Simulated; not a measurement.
# Rb3ClO: biaxial against axial strain, part 2 of 2

This session takes Rb3ClO and sets out to map the energy over biaxial and axial strain.

DFT PBEsol, scalar-relativistic, plane waves, PAW. Earlier steps stand in the parts before.

**10. Point p = 0.050, q = -0.050**

The input, input.yaml:

```yaml
crystal:
  lattice:
    - [5.81036295, 0.0, 0.0]
    - [0.0, 5.81036295, 0.0]
    - [0.0, 0.0, 5.25699505]
  atoms:
    - { symbol: Rb, position: [0.0, 0.0, 0.5] }
    - { symbol: Rb, position: [0.0, 0.5, 0.0] }
    - { symbol: Rb, position: [0.5, 0.0, 0.0] }
    - { symbol: Cl, position: [0.5, 0.5, 0.5] }
    - { symbol: O, position: [0.0, 0.0, 0.0] }
basis:
  ecutwfc: 420
kpoints:
  mp_grid: { grid: [6, 6, 6] }
hamiltonian:
  xc: pbesol
scf:
  occupations: { method: gaussian, width: 0.05 }
output:
  forces: true
  stress: true
  eigenvalues: true
```

Standard output, cut to the lines that bear on the results:

```text
Warning: RAYON_NUM_THREADS=1 ignored (pool sized by the plan → 1); use --threads N
[...]
Pseudopotentials: kind: paw
Pseudopotential: Rb, paw, valence charge 9, recommended cutoff 420 eV (normal), Rb.paw
Pseudopotential: Cl, paw, valence charge 7, recommended cutoff 420 eV (normal), Cl.paw
Pseudopotential: O, paw, valence charge 6, recommended cutoff 420 eV (normal), O.paw
Functional definition: PBEsol
[...]
Crystal: 5 atoms, lattice volume = 177.478 Å³
Basis set: ecut = 420 eV, 3477 PW (Γ), exchange–correlation on 80×80×72 points (8 copies of the dense FFT grid, shifted against one another)
Bands: 25, of which v1, the nominal top of the filled ones, is band 20 counted from 1 (19 counted from 0)
Symmetry: 16 space group operations
Space group: P4/mmm (ITA 123), of the structure as read, at distance tolerance 5.6e-5 Å
k-points: 40 of 216
[...]
SCF iter   1: F=—  HF=-11276.451813 eV  |F-HF|=—  |Δ(HF+E_count)|=         —  Δρ=6.33e-3  dr2=7.70e-2  ethr=1.77e-3  ⟨swp⟩=8.2  Hψ=5270  notcnv=0
[...]
SCF iter   7: F=-11276.439133 eV  HF=-11276.439133 eV  |F-HF|=5.61e-8  |Δ(HF+E_count)|=   7.09e-7  Δρ=4.57e-6  dr2=7.00e-8  ethr=2.50e-10  ⟨swp⟩=8.8  Hψ=6256  notcnv=0
[...]
SCF converged after 7 iterations
Free energy (F): -11276.439133 eV
[...]
E sigma→0 (E₀):  -11276.439038 eV
Entropy (-TS):   -0.000191 eV (-0.038 meV/atom)
Fermi energy:    4.554331 eV
[...]
--- Forces (eV/Å), atoms counted from 1 ---
  atom   1  Rb    -0.00000000    -0.00000000     0.00000000
  atom   2  Rb    -0.00000000     0.00000000     0.00000000
  atom   3  Rb    -0.00000000     0.00000000     0.00000000
  atom   4  Cl     0.00000000    -0.00000000     0.00000000
  atom   5  O     -0.00000000    -0.00000000     0.00000000
[...]
--- Stress (GPa, compression-positive) ---
       -2.358513       0.000000       0.000000
        0.000000      -2.358513       0.000000
        0.000000       0.000000       0.458446
  P = ⅓ Tr σ = -1.4195 GPa (-14.195 kbar)
--- Band table (eV; the first three rows and the last of 40) ---
[... band rows left out ...]
[...]
```

Run time: 17 s. Hardware: 1 thread of an Arm CPU, shared host; peak memory 0.44 GiB.

**11. At p = 0.050, q = 0.000**

input.yaml: that of step 10 with these lines changed.

```diff
@@ -4,3 +4,3 @@
     - [0.0, 5.81036295, 0.0]
-    - [0.0, 0.0, 5.25699505]
+    - [0.0, 0.0, 5.533679]
   atoms:
```

Standard output, cut to the lines that bear on the results:

```text
Warning: RAYON_NUM_THREADS=1 ignored (pool sized by the plan → 1); use --threads N
[...]
[... 5 set-up lines as earlier in the session ...]
[...]
Crystal: 5 atoms, lattice volume = 186.819 Å³
Basis set: ecut = 420 eV, 3655 PW (Γ), exchange–correlation on 80×80×80 points (8 copies of the dense FFT grid, shifted against one another)
Bands: 25, of which v1, the nominal top of the filled ones, is band 20 counted from 1 (19 counted from 0)
[... 1 set-up line as earlier in the session ...]
Space group: P4/mmm (ITA 123), of the structure as read, at distance tolerance 5.7e-5 Å
k-points: 40 of 216
[...]
SCF iter   1: F=—  HF=-11276.415739 eV  |F-HF|=—  |Δ(HF+E_count)|=         —  Δρ=6.19e-3  dr2=7.27e-2  ethr=1.77e-3  ⟨swp⟩=7.7  Hψ=5049  notcnv=0
[...]
SCF iter   8: F=-11276.404448 eV  HF=-11276.404448 eV  |F-HF|=6.70e-9  |Δ(HF+E_count)|=   6.06e-8  Δρ=2.22e-6  dr2=1.15e-8  ethr=2.50e-10  ⟨swp⟩=9.9  Hψ=5230  notcnv=0
[...]
SCF converged after 8 iterations
Free energy (F): -11276.404448 eV
[...]
E sigma→0 (E₀):  -11276.404448 eV
Fermi energy:    4.051636 eV
[...]
--- Forces (eV/Å), atoms counted from 1 ---
  atom   1  Rb    -0.00000000     0.00000000     0.00000000
  atom   2  Rb    -0.00000000     0.00000000     0.00000000
  atom   3  Rb    -0.00000000    -0.00000000     0.00000000
  atom   4  Cl     0.00000000    -0.00000000     0.00000000
  atom   5  O     -0.00000000    -0.00000000     0.00000000
[...]
--- Stress (GPa, compression-positive) ---
       -2.437210       0.000000       0.000000
        0.000000      -2.437210       0.000000
        0.000000       0.000000      -1.464685
  P = ⅓ Tr σ = -2.1130 GPa (-21.130 kbar)
--- Band table (eV; the first three rows and the last of 40) ---
[... band rows left out ...]
[...]
```

It took 18 s on 1 thread of an Arm CPU, shared host; peak memory 0.45 GiB.

**12. p = 0.050, q = 0.050**

input.yaml: that of step 11 with these lines changed.

```diff
@@ -4,3 +4,3 @@
     - [0.0, 5.81036295, 0.0]
-    - [0.0, 0.0, 5.533679]
+    - [0.0, 0.0, 5.81036295]
   atoms:
```

Standard output, cut to the lines that bear on the results:

```text
Warning: RAYON_NUM_THREADS=1 ignored (pool sized by the plan → 1); use --threads N
[...]
[... 5 set-up lines as earlier in the session ...]
[...]
Crystal: 5 atoms, lattice volume = 196.160 Å³
Basis set: ecut = 420 eV, 3887 PW (Γ), exchange–correlation on 80×80×80 points (8 copies of the dense FFT grid, shifted against one another)
Bands: 25, of which v1, the nominal top of the filled ones, is band 20 counted from 1 (19 counted from 0)
[... 1 set-up line as earlier in the session ...]
Space group: Pm-3m (ITA 221), of the structure as read, at distance tolerance 5.8e-5 Å
k-points: 20 of 216
[...]
SCF iter   1: F=—  HF=-11276.295019 eV  |F-HF|=—  |Δ(HF+E_count)|=         —  Δρ=5.87e-3  dr2=6.46e-2  ethr=1.77e-3  ⟨swp⟩=7.0  Hψ=2418  notcnv=0
[...]
SCF iter   7: F=-11276.285641 eV  HF=-11276.285641 eV  |F-HF|=5.74e-8  |Δ(HF+E_count)|=   9.54e-7  Δρ=2.14e-6  dr2=1.67e-8  ethr=2.50e-10  ⟨swp⟩=10.1  Hψ=2792  notcnv=0
[...]
SCF converged after 7 iterations
Free energy (F): -11276.285641 eV
[...]
E sigma→0 (E₀):  -11276.285641 eV
Fermi energy:    3.643042 eV
[...]
--- Forces (eV/Å), atoms counted from 1 ---
  atom   1  Rb    -0.00000000     0.00000000     0.00000000
  atom   2  Rb    -0.00000000     0.00000000     0.00000000
  atom   3  Rb    -0.00000000     0.00000000     0.00000000
  atom   4  Cl     0.00000000    -0.00000000     0.00000000
  atom   5  O     -0.00000000     0.00000000     0.00000000
[...]
--- Stress (GPa, compression-positive) ---
       -2.493183       0.000000       0.000000
        0.000000      -2.493183       0.000000
        0.000000       0.000000      -2.493183
  P = ⅓ Tr σ = -2.4932 GPa (-24.932 kbar)
--- Band table (eV; the first three rows and the last of 20) ---
[... band rows left out ...]
[...]
```

It took 10 s on 1 thread of an Arm CPU, shared host; peak memory 0.4 GiB.

**13. Point p = -0.050, q = -0.025**

input.yaml: that of step 12 with these lines changed.

```diff
@@ -2,5 +2,5 @@
   lattice:
-    - [5.81036295, 0.0, 0.0]
-    - [0.0, 5.81036295, 0.0]
-    - [0.0, 0.0, 5.81036295]
+    - [5.25699505, 0.0, 0.0]
+    - [0.0, 5.25699505, 0.0]
+    - [0.0, 0.0, 5.395337025]
   atoms:
```

Standard output, cut to the lines that bear on the results:

```text
[...]
SCF converged after 7 iterations
Free energy (F): -11276.616689 eV
[...]
E sigma→0 (E₀):  -11276.616689 eV
Fermi energy:    5.913983 eV
[...]
--- Forces (eV/Å), atoms counted from 1 ---
  atom   1  Rb    -0.00000000     0.00000000     0.00000000
  atom   2  Rb    -0.00000000     0.00000000     0.00000000
  atom   3  Rb     0.00000000    -0.00000000     0.00000000
  atom   4  Cl     0.00000000    -0.00000000     0.00000000
  atom   5  O      0.00000000     0.00000000     0.00000000
[...]
--- Stress (GPa, compression-positive) ---
        1.598075       0.000000       0.000000
        0.000000       1.598075       0.000000
        0.000000       0.000000       0.411355
  P = ⅓ Tr σ = 1.2025 GPa (12.025 kbar)
--- Band table (eV; the first three rows and the last of 40) ---
  k-point 0: bands = ["-21.6255", "-21.4468", "-21.3664", "-10.1733", "-9.2277", "-6.1889", "-6.1889", "-6.1887", "-5.7306", "-5.7306", "-5.6550", "-5.2330", "-5.1634", "-5.1634", "1.5163", "1.5316", "1.5316", "5.5397", "5.6978", "5.6978", "6.1262", "7.7516", "7.7956", "8.9998", "8.9998"]
[...]
```

Wall time 15 s (1 thread of an Arm CPU, shared host); peak memory 0.41 GiB.

**14. Point p = -0.050, q = 0.025**

input.yaml: that of step 13 with these lines changed.

```diff
@@ -4,3 +4,3 @@
     - [0.0, 5.25699505, 0.0]
-    - [0.0, 0.0, 5.395337025]
+    - [0.0, 0.0, 5.672020975]
   atoms:
```

Standard output, cut to the lines that bear on the results:

```text
Warning: RAYON_NUM_THREADS=1 ignored (pool sized by the plan → 1); use --threads N
[...]
[... 5 set-up lines as earlier in the session ...]
[...]
Crystal: 5 atoms, lattice volume = 156.752 Å³
Basis set: ecut = 420 eV, 3059 PW (Γ), exchange–correlation on 72×72×80 points (8 copies of the dense FFT grid, shifted against one another)
Bands: 25, of which v1, the nominal top of the filled ones, is band 20 counted from 1 (19 counted from 0)
[... 2 set-up lines as earlier in the session ...]
k-points: 40 of 216
[...]
SCF iter   1: F=—  HF=-11276.596316 eV  |F-HF|=—  |Δ(HF+E_count)|=         —  Δρ=5.70e-3  dr2=5.63e-2  ethr=1.77e-3  ⟨swp⟩=8.8  Hψ=5311  notcnv=0
[...]
SCF iter   7: F=-11276.587348 eV  HF=-11276.587348 eV  |F-HF|=2.64e-8  |Δ(HF+E_count)|=   2.30e-6  Δρ=5.51e-6  dr2=6.59e-8  ethr=2.50e-10  ⟨swp⟩=9.9  Hψ=5671  notcnv=0
[...]
SCF converged after 7 iterations
Free energy (F): -11276.587348 eV
[...]
E sigma→0 (E₀):  -11276.587348 eV
Entropy (-TS):   -0.000000 eV (-0.000 meV/atom)
Fermi energy:    5.493338 eV
[...]
--- Forces (eV/Å), atoms counted from 1 ---
  atom   1  Rb    -0.00000000    -0.00000000     0.00000000
  atom   2  Rb    -0.00000000    -0.00000000     0.00000000
  atom   3  Rb    -0.00000000    -0.00000000     0.00000000
  atom   4  Cl     0.00000000     0.00000000     0.00000000
  atom   5  O      0.00000000     0.00000000     0.00000000
[...]
--- Stress (GPa, compression-positive) ---
        1.192687       0.000000       0.000000
        0.000000       1.192687       0.000000
        0.000000       0.000000      -1.457391
  P = ⅓ Tr σ = 0.3093 GPa (3.093 kbar)
--- Band table (eV; the first three rows and the last of 40) ---
[... band rows left out ...]
[...]
```

Wall time 15 s (1 thread of an Arm CPU, shared host); peak memory 0.42 GiB.

**15. The scan collected**

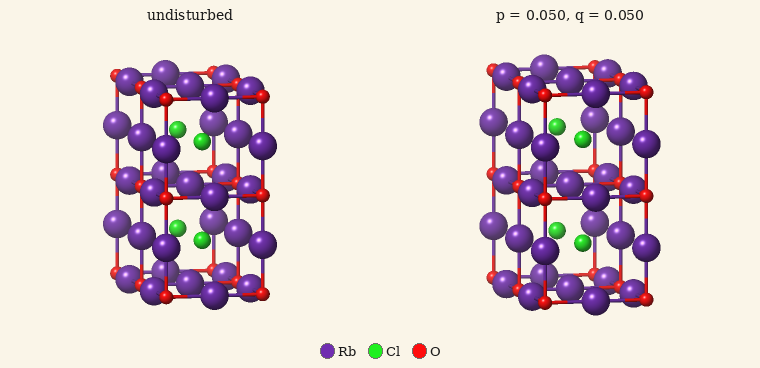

The undisturbed cell and the costliest point of the scan, at one scale, with neighbouring cells.

Energy above the undisturbed cell in meV/atom; points alike by symmetry are filled in, and a dash was not computed:

```csv
p \ q,-0.050,-0.025,0.000,0.025,0.050
-0.050,3.6,-1.6,-0.9,4.3,12.7
-0.025,–,–,–,–,–
0.000,-2.0,–,0.0,–,19.2
0.025,–,–,–,–,–
0.050,33.9,–,40.9,–,64.6
```

Pressure in GPa:

```csv
p \ q,-0.050,-0.025,0.000,0.025,0.050
-0.050,1.8,1.2,0.7,0.3,0.0
-0.025,–,–,–,–,–
0.000,-0.3,–,-1.2,–,-1.7
0.025,–,–,–,–,–
0.050,-1.4,–,-2.1,–,-2.5
```

Gap on the mesh in eV:

| p \ q | -0.050 | -0.025 | 0.000 | 0.025 | 0.050 |
| --- | --- | --- | --- | --- | --- |
| -0.050 | 0.49 | 0.43 | 0.37 | 0.32 | 0.26 |
| -0.025 | – | – | – | – | – |
| 0.000 | 0.27 | – | 0.48 | – | 0.40 |
| 0.025 | – | – | – | – | – |
| 0.050 | 0.10 | – | 0.33 | – | 0.46 |

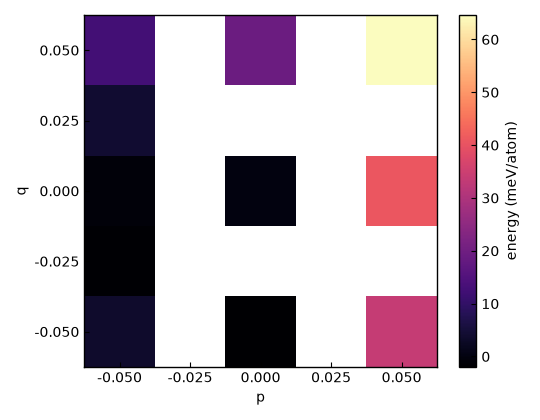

The energy map; blank cells were not computed.

**16. Summary of results**

This closing draws on all 2 parts.

```
                         quantity                                     value
                    highest point  64.6 meV/atom at (p, q) = (0.050, 0.050)
lowest point away from the origin          -2.0 meV/atom at (0.000, -0.050)
```

In words: Of the points run, the lowest is (0.000, -0.050), 2.0 meV/atom below the undisturbed cell, which was taken as given and not relaxed at this level. At |p| = |q| = 0.050, points where p and q have the same sign cost 34.1 meV/atom on average, those of opposite sign 23.3: stretching in the plane is cheaper with a contraction along z. The gap on the mesh runs from 0.10 to 0.49 eV over the map.
